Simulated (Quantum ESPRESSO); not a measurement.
# Bands by layer and vacuum level of monolayer Sc2CCl2, part 8 of 8

Wanted: the bands by layer, the work function or ionisation potential, and valence spectra of monolayer Sc2CCl2.

Quantum ESPRESSO 7.5; DFT, PBEsol, plane waves, ultrasoft GBRV pseudopotentials, scalar-relativistic.

So far. Step 2 (The crystal that the slab is cut from): At this level the gap is 0.82 eV on the k-mesh of the self-consistent run, which can miss the band edges. Step 8 (Before relaxation: self-consistent run): For the gap on the k-mesh, step 4 gave 0.758 eV; this run, with another cell, gives 0.829 eV.

### Step 11. Before relaxation: bands

The bands are solved at chosen points on the fixed potential, and their plane-wave coefficients give each state's share by layer.

bands.in

```
&control
  calculation = 'bands'
  prefix = 'pes'
  outdir = './tmp'
  pseudo_dir = './pp'
  verbosity = 'high'
/
&system
  ibrav = 0
  nat = 5
  ntyp = 3
  ecutwfc = 40.0
  ecutrho = 200.0
  occupations = 'smearing'
  nbnd = 28
  smearing = 'fd'
  degauss = 0.00147
/
&electrons
  conv_thr = 3e-08
  mixing_beta = 0.3
  electron_maxstep = 120
  mixing_mode = 'local-TF'
  diago_full_acc = .true.
/
ATOMIC_SPECIES
Cl 35.4500 cl_pbesol_v1.4.uspp.F.UPF
Sc 44.9559 sc_pbesol_v1.uspp.F.UPF
C 12.0110 c_pbesol_v1.2.uspp.F.UPF
CELL_PARAMETERS angstrom
 3.443929292 0.000000000 0.000000000
 -1.721964646 2.982530256 0.000000000
 0.000000000 0.000000000 20.791038569
ATOMIC_POSITIONS crystal
Cl 0.333333333 0.666666667 0.639267660
Sc 0.666666667 0.333333333 0.559165816
C 0.000000000 0.000000000 0.500000000
Sc 0.333333333 0.666666667 0.440834184
Cl 0.666666667 0.333333333 0.360732340
K_POINTS crystal
48
 0.33333333 0.33333333 0.00000000 1
 0.31666667 0.31666667 0.00000000 1
 0.30000000 0.30000000 0.00000000 1
 0.28333333 0.28333333 0.00000000 1
 0.26666667 0.26666667 0.00000000 1
 0.25000000 0.25000000 0.00000000 1
 ! [... 40 more points ...]
 0.36666667 0.26666667 0.00000000 1
 0.35000000 0.30000000 0.00000000 1
```

On the command line:

```bash
> OMP_NUM_THREADS=1 mpirun -n 4 pw.x -nk 4 -in bands.in > bands.out
```

Output:

```text
[banner, memory and clock lines left out]
Program PWSCF v.7.5 starts

          URL

     Atomic positions and unit cell read from directory:
     ./tmp/pes.save/

     Message from routine setup:
     using ibrav=0 with symmetry is DISCOURAGED, use correct ibrav instead

     G-vector sticks info

     bravais-lattice index     =            0
     lattice parameter (alat)  =       6.5081  a.u.
     unit-cell volume          =    1441.1589 (a.u.)^3
     number of atoms/cell      =            5
     number of atomic types    =            3
     number of electrons       =        40.00
     number of Kohn-Sham states=           28
     kinetic-energy cutoff     =      40.0000  Ry
     charge density cutoff     =     200.0000  Ry
     Exchange-correlation= SLA  PW   PSX  PSC
                           (   1   4  10   8   0   0   0)

     celldm(1)=   6.508083  celldm(2)=   0.000000  celldm(3)=   0.000000
     celldm(4)=   0.000000  celldm(5)=   0.000000  celldm(6)=   0.000000

     crystal axes: (cart. coord. in units of alat)
               a(1) = (   1.000000   0.000000   0.000000 )
               a(2) = (  -0.500000   0.866025   0.000000 )
               a(3) = (   0.000000   0.000000   6.037011 )

     reciprocal axes: (cart. coord. in units 2 pi/alat)
               b(1) = (  1.000000  0.577350 -0.000000 )
               b(2) = (  0.000000  1.154701  0.000000 )
               b(3) = (  0.000000 -0.000000  0.165645 )

     PseudoPot. # 1 for Cl read from file:
     ./pp/cl_pbesol_v1.4.uspp.F.UPF
     Pseudo is Ultrasoft + core correction, Zval =  7.0
     Generated by new atomic code, or converted to UPF format
     Using radial grid of  909 points,  6 beta functions with:
                l(1) =   0
                l(2) =   0
                l(3) =   1
                l(4) =   1
                l(5) =   2
                l(6) =   2
     Q(r) pseudized with  8 coefficients,  rinner =    1.300   1.300   1.300
                                                       1.300   1.300

     PseudoPot. # 2 for Sc read from file:
     ./pp/sc_pbesol_v1.uspp.F.UPF
     Pseudo is Ultrasoft + core correction, Zval = 11.0
     Generated by new atomic code, or converted to UPF format
     Using radial grid of  849 points,  6 beta functions with:
                l(1) =   0
                l(2) =   0
                l(3) =   1
                l(4) =   1
                l(5) =   2
                l(6) =   2
     Q(r) pseudized with  6 coefficients,  rinner =    1.200   1.200   1.200
                                                       1.200   1.200

     PseudoPot. # 3 for C  read from file:
     ./pp/c_pbesol_v1.2.uspp.F.UPF
     Pseudo is Ultrasoft + core correction, Zval =  4.0
     Generated by new atomic code, or converted to UPF format
     Using radial grid of  721 points,  4 beta functions with:
                l(1) =   0
                l(2) =   0
                l(3) =   1
                l(4) =   1
     Q(r) pseudized with  8 coefficients,  rinner =    1.100   1.100   1.100

     atomic species   valence    mass     pseudopotential
     Cl                7.00    35.45000     Cl( 1.00)
     Sc               11.00    44.95590     Sc( 1.00)
     C                 4.00    12.01100     C ( 1.00)

     12 Sym. Ops., with inversion, found

                                    s                        frac. trans.

      isym =  1     identity

 cryst.   s( 1) = (     1          0          0      )
                  (     0          1          0      )
                  (     0          0          1      )

 cart.    s( 1) = (  1.0000000  0.0000000  0.0000000 )
                  (  0.0000000  1.0000000  0.0000000 )
                  (  0.0000000  0.0000000  1.0000000 )

      isym =  2     180 deg rotation - cart. axis [1,0,0]

 cryst.   s( 2) = (     1          0          0      )
                  (    -1         -1          0      )
                  (     0          0         -1      )

 cart.    s( 2) = (  1.0000000  0.0000000  0.0000000 )
                  (  0.0000000 -1.0000000  0.0000000 )
                  (  0.0000000  0.0000000 -1.0000000 )

      isym =  3     120 deg rotation - cryst. axis [0,0,1]

 cryst.   s( 3) = (     0          1          0      )
                  (    -1         -1          0      )
                  (     0          0          1      )

 cart.    s( 3) = ( -0.5000000 -0.8660254  0.0000000 )
                  (  0.8660254 -0.5000000  0.0000000 )
                  (  0.0000000  0.0000000  1.0000000 )

      isym =  4     120 deg rotation - cryst. axis [0,0,-1]

 cryst.   s( 4) = (    -1         -1          0      )
                  (     1          0          0      )
                  (     0          0          1      )

 cart.    s( 4) = ( -0.5000000  0.8660254  0.0000000 )
                  ( -0.8660254 -0.5000000  0.0000000 )
                  (  0.0000000  0.0000000  1.0000000 )

      isym =  5     180 deg rotation - cryst. axis [0,1,0]

 cryst.   s( 5) = (    -1         -1          0      )
[...]
cart.    s( 5) = ( -0.5000000 -0.8660254  0.0000000 )
[...]
isym =  6     180 deg rotation - cryst. axis [1,1,0]

 cryst.   s( 6) = (     0          1          0      )
[...]
cart.    s( 6) = ( -0.5000000  0.8660254  0.0000000 )
[...]
isym =  7     inversion

 cryst.   s( 7) = (    -1          0          0      )
[...]
cart.    s( 7) = ( -1.0000000  0.0000000  0.0000000 )
[...]
isym =  8     inv. 180 deg rotation - cart. axis [1,0,0]

 cryst.   s( 8) = (    -1          0          0      )
[...]
cart.    s( 8) = ( -1.0000000  0.0000000  0.0000000 )
[...]
isym =  9     inv. 120 deg rotation - cryst. axis [0,0,1]

 cryst.   s( 9) = (     0         -1          0      )
[...]
cart.    s( 9) = (  0.5000000  0.8660254  0.0000000 )
[...]
isym = 10     inv. 120 deg rotation - cryst. axis [0,0,-1]

 cryst.   s(10) = (     1          1          0      )
[...]
cart.    s(10) = (  0.5000000 -0.8660254  0.0000000 )
[...]
isym = 11     inv. 180 deg rotation - cryst. axis [0,1,0]

 cryst.   s(11) = (     1          1          0      )
                  (     0         -1          0      )
                  (     0          0          1      )

 cart.    s(11) = (  0.5000000  0.8660254  0.0000000 )
                  (  0.8660254 -0.5000000  0.0000000 )
                  (  0.0000000  0.0000000  1.0000000 )

      isym = 12     inv. 180 deg rotation - cryst. axis [1,1,0]

 cryst.   s(12) = (     0         -1          0      )
[...]
k(   10) = (   0.1833333   0.3175426   0.0000000), wk =   0.0416667
        k(   11) = (   0.1666667   0.2886751   0.0000000), wk =   0.0416667
        k(   12) = (   0.1500000   0.2598076   0.0000000), wk =   0.0416667
        k(   13) = (   0.1333333   0.2309401   0.0000000), wk =   0.0416667
        k(   14) = (   0.1166667   0.2020726   0.0000000), wk =   0.0416667
        k(   15) = (   0.1000000   0.1732051   0.0000000), wk =   0.0416667
        k(   16) = (   0.0833333   0.1443376   0.0000000), wk =   0.0416667
[...]
cryst. coord.
[...]
k(   41) = (   0.4666667   0.0666667   0.0000000), wk =   0.0416667
        k(   42) = (   0.4500000   0.1000000   0.0000000), wk =   0.0416667
        k(   43) = (   0.4333333   0.1333333   0.0000000), wk =   0.0416667
        k(   44) = (   0.4166667   0.1666667   0.0000000), wk =   0.0416667
        k(   45) = (   0.4000000   0.2000000   0.0000000), wk =   0.0416667
        k(   46) = (   0.3833333   0.2333333   0.0000000), wk =   0.0416667
        k(   47) = (   0.3666667   0.2666667   0.0000000), wk =   0.0416667
        k(   48) = (   0.3500000   0.3000000   0.0000000), wk =   0.0416667

     Dense  grid:    68967 G-vectors     FFT dimensions: (  30,  30, 180)

     Smooth grid:    49173 G-vectors     FFT dimensions: (  27,  27, 160)

     Dynamical RAM for                 wfc:       2.63 MB

     Dynamical RAM for     wfc (w. buffer):       2.63 MB

     Dynamical RAM for           str. fact:       3.16 MB

     Dynamical RAM for           local pot:       0.00 MB

     Dynamical RAM for          nlocal pot:       7.52 MB

     Dynamical RAM for                qrad:       3.41 MB

     Dynamical RAM for          rho,v,vnew:       6.86 MB

     Dynamical RAM for           G-vectors:       4.32 MB

     Dynamical RAM for          h,s,v(r/c):       0.14 MB

     Dynamical RAM for          <psi|beta>:       0.03 MB

     Dynamical RAM for                 psi:       5.26 MB

     Dynamical RAM for                hpsi:       5.26 MB

     Dynamical RAM for                spsi:       5.26 MB

     Dynamical RAM for      wfcinit/wfcrot:       5.28 MB

     Dynamical RAM for           addusdens:      50.25 MB

     Check: negative core charge=   -0.000002

     The potential is recalculated from file :
     ./tmp/pes.save/charge-density

     negative rho (up, down):  3.102E-02 0.000E+00
     Starting wfcs are   38 randomized atomic wfcs

     Band Structure Calculation
     Davidson diagonalization with overlap

     Computing kpt #:     1  of    12 on this pool

     Computing kpt #:     2  of    12 on this pool

     Computing kpt #:     3  of    12 on this pool

     Computing kpt #:     4  of    12 on this pool

     Computing kpt #:     5  of    12 on this pool

     Computing kpt #:     6  of    12 on this pool

     Computing kpt #:     7  of    12 on this pool

     Computing kpt #:     8  of    12 on this pool

     Computing kpt #:     9  of    12 on this pool

     Computing kpt #:    10  of    12 on this pool

     Computing kpt #:    11  of    12 on this pool

     Computing kpt #:    12  of    12 on this pool

     ethr =  7.50E-11,  avg # of iterations = 52.6

     End of band structure calculation

          k = 0.3333 0.5774 0.0000 (  6114 PWs)   bands (ev):

   -48.4788 -48.4788 -27.3572 -27.3572 -27.3513 -27.2303 -27.1718 -27.1718
   -15.1503 -15.1503  -8.0327  -4.6545  -4.6476  -4.4517  -4.4517  -3.7991
    -3.7991  -1.8380  -1.8380  -0.8852   2.6058   2.9080   2.9080   3.9604
     4.0093   4.0093   5.1114   5.4105

          k = 0.3167 0.5485 0.0000 (  6130 PWs)   bands (ev):

   -48.4803 -48.4774 -27.3662 -27.3582 -27.3411 -27.2287 -27.1770 -27.1666
   -15.1530 -15.1528  -8.0374  -4.7046  -4.6979  -4.3948  -4.3732  -3.8136
    -3.7938  -1.9003  -1.7595  -0.8896   2.5455   2.7393   3.1372   3.9367
     3.9458   4.1018   5.1200   5.3272

          k = 0.3000 0.5196 0.0000 (  6150 PWs)   bands (ev):

   -48.4822 -48.4763 -27.3751 -27.3600 -27.3285 -27.2241 -27.1825 -27.1612
   -15.1614 -15.1610  -8.0528  -4.7743  -4.7674  -4.2767  -4.2443  -3.8389
    -3.7970  -1.9392  -1.6717  -0.9030   2.4549   2.5739   3.3906   3.8776
     3.9132   4.2049   5.1448   5.2207

          k = 0.2833 0.4907 0.0000 (  6146 PWs)   bands (ev):

   -48.4843 -48.4753 -27.3815 -27.3616 -27.3165 -27.2171 -27.1877 -27.1558
   -15.1759 -15.1756  -8.0801  -4.8225  -4.8099  -4.1418  -4.1060  -3.8742
    -3.8083  -1.9539  -1.5767  -0.9250   2.3691   2.4151   3.6206   3.8071
     3.8988   4.2980   5.0910   5.1862

          k = 0.2667 0.4619 0.0000 (  6145 PWs)   bands (ev):

   -48.4867 -48.4745 -27.3853 -27.3619 -27.3054 -27.2084 -27.1923 -27.1507
   -15.1970 -15.1968  -8.1196  -4.8416  -4.8165  -4.0052  -3.9718  -3.9112
    -3.8227  -1.9452  -1.4767  -0.9542   2.2655   2.2945   3.7315   3.8115
     3.8933   4.3657   4.9424   5.2435

          k = 0.2500 0.4330 0.0000 (  6145 PWs)   bands (ev):

   -48.4894 -48.4740 -27.3865 -27.3602 -27.2956 -27.1987 -27.1954 -27.1461
[...]
3.9352   4.3926   4.7777   5.3190

          k = 0.2333 0.4041 0.0000 (  6135 PWs)   bands (ev):

[...]
3.9911   4.3700   4.6028   5.3674

          k = 0.2167 0.3753 0.0000 (  6141 PWs)   bands (ev):

[...]
3.9791   4.3012   4.4260   5.3342

          k = 0.2000 0.3464 0.0000 (  6151 PWs)   bands (ev):

[...]
3.9068   4.2012   4.2588   5.2930

          k = 0.1833 0.3175 0.0000 (  6163 PWs)   bands (ev):

[...]
3.8697   4.0914   4.1113   5.2311

          k = 0.1667 0.2887 0.0000 (  6175 PWs)   bands (ev):

[...]
3.8138   3.9844   3.9983   5.1385

          k = 0.1500 0.2598 0.0000 (  6169 PWs)   bands (ev):

[...]
3.7240   3.8732   3.9346   5.0126

          k = 0.1333 0.2309 0.0000 (  6189 PWs)   bands (ev):

[...]
3.6248   3.7760   3.8845   4.8564

          k = 0.1167 0.2021 0.0000 (  6185 PWs)   bands (ev):

[...]
3.5368   3.6946   3.8354   4.6764

          k = 0.1000 0.1732 0.0000 (  6185 PWs)   bands (ev):

[...]
3.4950   3.6317   3.7840   4.4805

          k = 0.0833 0.1443 0.0000 (  6191 PWs)   bands (ev):

[...]
3.4972   3.5884   3.7313   4.2783

[...]
k = 0.4667 0.3464 0.0000 (  6136 PWs)   bands (ev):

[...]
4.3031   4.3044   4.4767   5.0687

          k = 0.4500 0.3753 0.0000 (  6110 PWs)   bands (ev):

[...]
4.3063   4.3195   4.4933   5.1349

          k = 0.4333 0.4041 0.0000 (  6136 PWs)   bands (ev):

[...]
4.2896   4.2907   4.5750   5.1964

          k = 0.4167 0.4330 0.0000 (  6132 PWs)   bands (ev):

[...]
4.2390   4.2579   4.7058   5.2288

          k = 0.4000 0.4619 0.0000 (  6156 PWs)   bands (ev):

[...]
4.1809   4.2168   4.8638   5.2192

          k = 0.3833 0.4907 0.0000 (  6156 PWs)   bands (ev):

[...]
-15.1682 -15.1674  -8.0634  -4.9407  -4.8711  -4.0845  -4.0520  -3.8566
    -3.7967  -2.0095  -1.5349  -0.9153   1.9337   3.0974   3.3946   3.7583
     4.1229   4.1705   5.0300   5.1834

          k = 0.3667 0.5196 0.0000 (  6132 PWs)   bands (ev):

   -48.4817 -48.4765 -27.3796 -27.3603 -27.3254 -27.2253 -27.1793 -27.1633
   -15.1591 -15.1585  -8.0477  -4.8286  -4.7872  -4.2476  -4.2192  -3.8326
    -3.7946  -1.9630  -1.6525  -0.8998   2.2113   2.9733   3.2403   3.8205
     4.0685   4.1208   5.1459   5.1865

          k = 0.3500 0.5485 0.0000 (  6138 PWs)   bands (ev):

   -48.4802 -48.4775 -27.3674 -27.3579 -27.3404 -27.2288 -27.1763 -27.1672
   -15.1527 -15.1525  -8.0368  -4.7176  -4.7001  -4.3872  -4.3682  -3.8125
    -3.7938  -1.9060  -1.7545  -0.8892   2.4735   2.8728   3.0764   3.8978
     4.0209   4.0674   5.1202   5.3174

     XML data file, pseudopotentials, collected wavefunctions

                                        0.00s GPU  (     767 calls)
```

Wall time 54 s (4 MPI ranks of Intel Xeon Platinum 8259CL at 2.50GHz (Skylake/Cascade Lake), shared host).

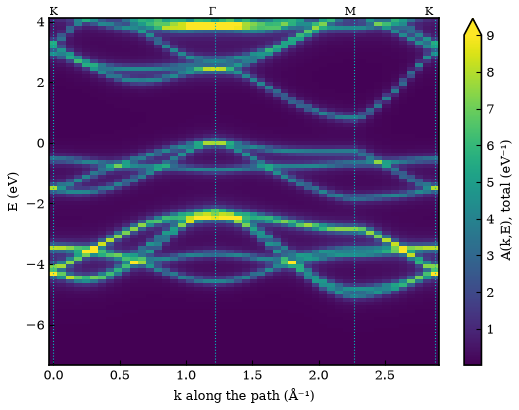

A(k,E), total over k along the path and E. Zero: valence-band maximum.

Peaks of A(k,E) at the labelled points: for each region the eleven nearest the zero at most, each over 6 % of that point's highest, and the highest may be left out; weight and spread sum the levels within three half widths or 0.3 eV, so near peaks share levels. Peaks of the spectral function, the first 40 of 66 rows:

```csv
point,weight on,E (eV),A (1/eV),weight near the peak,rms spread of levels (eV)
K,total,-4.31,9.145,4,0.1
K,total,-4.11,9.146,4,0.1
K,total,-3.47,8.068,2,0
K,total,-1.49,7.903,2,0
K,total,-0.55,4.053,1,0
K,total,2.95,4.553,3,0.142
K,total,3.25,8.275,2,0
K,top,-4.31,4.488,1.951,0.1
K,top,-4.11,4.425,1.951,0.1
K,top,-3.47,3.881,0.964,0
K,top,-1.49,0.537,0.132,0
K,top,-0.55,0.623,0.153,0
K,top,2.95,1.454,0.816,0.148
K,top,3.25,2.043,0.487,0
K,middle,-1.49,6.83,1.736,0
K,middle,-0.55,2.807,0.693,0
K,middle,2.95,1.646,1.368,0.131
K,middle,3.25,4.191,1.027,0
Γ,total,-4.57,4.016,1,0
Γ,total,-3.65,4.05,1,0
Γ,total,-2.45,9.384,4,0.089
Γ,total,-2.29,9.357,4,0.089
Γ,total,-0.89,4.075,1,0
Γ,total,-0.01,7.95,2,0
Γ,total,2.43,8.266,3,0.137
Γ,total,2.73,4.626,3,0.137
Γ,total,3.89,16.25,5,0.041
Γ,top,-4.57,1.708,0.425,0
Γ,top,-3.65,1.875,0.464,0
Γ,top,-2.45,4.317,1.895,0.089
Γ,top,-2.29,4.547,1.895,0.089
Γ,top,-0.89,1.026,0.25,0
Γ,top,-0.01,1.196,0.298,0
Γ,top,2.43,2.118,0.815,0.141
Γ,top,2.73,1.393,0.815,0.141
Γ,top,3.89,5.179,1.593,0.041
Γ,middle,-4.57,0.599,0.15,0
Γ,middle,-2.45,0.75,0.209,0.061
Γ,middle,-0.89,2.024,0.499,0
Γ,middle,-0.01,5.558,1.405,0
```

Levels are drawn here with a half width of 0.08 eV, so heights of A(k,E) don't compare between steps with other widths.

### Step 12. What came out

```json
{
  "ionisation potential": "5.88 eV",
  "electron affinity (Kohn–Sham)": "5.12 eV"
}
```

What this shows: The valence top of monolayer Sc2CCl2 lies 5.88 eV below the vacuum and the lowest empty level 5.12 eV. The gap on the path is indirect, from Γ to M. At 21.2 eV the valence spectrum has its highest listed peaks within 10.8 eV at 0.8 eV (mixed, C 2p leading) and 3.7 eV (Cl 3p). At 1486.7 eV the valence spectrum has its highest listed peak within 13 eV at 3.7 eV (Cl 3p), and the deeper Sc 3p line at 26.7 eV is higher still (without the spin–orbit splitting that a measurement shows). The shell named is the one with most of the intensity, cross sections included, not always the one with most states there. In the main run, from 1486.7 eV towards hard X-rays the Cl 3s share grows by 16 points, as its cross section falls more slowly with photon energy than those of the shells it gains on. With the starting cell and positions, the gap moves from 0.76 to 0.83 eV. The structure comes from a computed Materials Project entry, not from a measurement. The affinity uses the Kohn–Sham gap, which is too small, so the true affinity is lower and the true ionisation potential usually higher.

[Logs are printed without paths, hosts, clocks, repeated set-up lines and the standing remarks that a program may print on its own settings, such as how far it seeks lower states.]

[Hosts, paths, dates, database ids (printed as entryN), source tags and the programs' standing remarks are cut or masked in the printed files.]

[Maps of the electrostatic potential energy from the unnamed code leave out the sawtooth potential of an applied field or a dipole correction, so their vacuum need not be flat; work functions include it.]
